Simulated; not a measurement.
# How volume shifts the phonons of RhH

RhH (space group Fm3̄m, No. 225), a = 3.990 Å. Phonons computed with PBEsol in the unnamed code at this volume V and at 0.97 and 1.03 V.

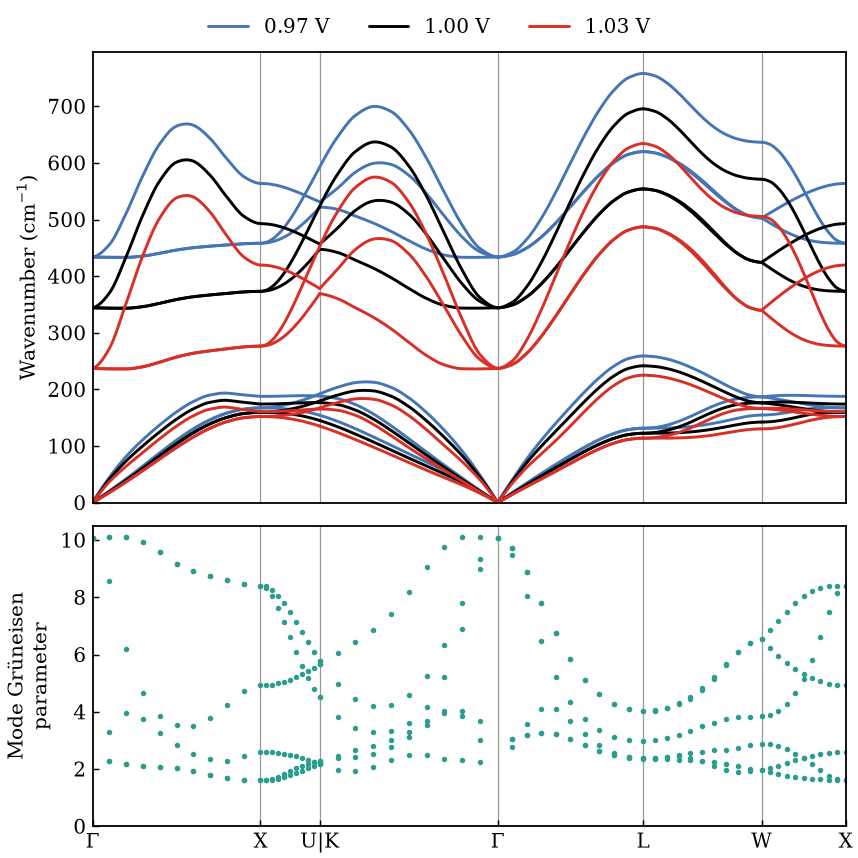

From 97 to 103 % of the volume the highest frequency goes from 758 cm⁻¹ to 634 cm⁻¹. Every branch softens as the crystal expands. The lower panel gives the mode Grüneisen parameters, −d ln ω / d ln V, one dot for each branch and wavevector. Their median on this path is 3.58.

The run says nothing on whether this crystal structure is the stable one.

Wall times in the study that this comes from, which may hold more runs than are used here (unnamed code, HRh, cutoff 420 eV), all on 4 threads of Intel Xeon Platinum 8375C at 2.90GHz (Ice Lake), shared host:

| run | level | atoms | k-mesh | q-mesh | runs | wall time |
| --- | --- | --- | --- | --- | --- | --- |
| SCF | PBEsol, spin-polarised | 2 | 12×12×12 | – | 1 | 6.1 s |
| SCF | PBEsol, spin-polarised | 4 | 12×12×12 | – | 1 | 26 s |
| SCF | PBEsol, spin-polarised | 4 | 10×10×8 | – | 1 | 15 s |
| SCF | PBEsol, spin-polarised | 2 | 8×8×8 | – | 1 | 0.91 s |
| cell relaxation | PBEsol | 2 | 18×18×18 | – | 1 | 3.5 s |
| cell relaxation | PBEsol | 2 | 20×20×20 | – | 1 | 3.1 s |
| DFPT phonons | PBEsol | 2 | 20×20×20 | – | 1 | 9.8 s |
| DFPT phonons | PBEsol | 2 | 20×20×20 | 4×4×4 | 3 | 4.5 to 5.1 min each |
| SCF | PBEsol | 2 | 20×20×20 | – | 2 | 1.1 to 1.2 s each |
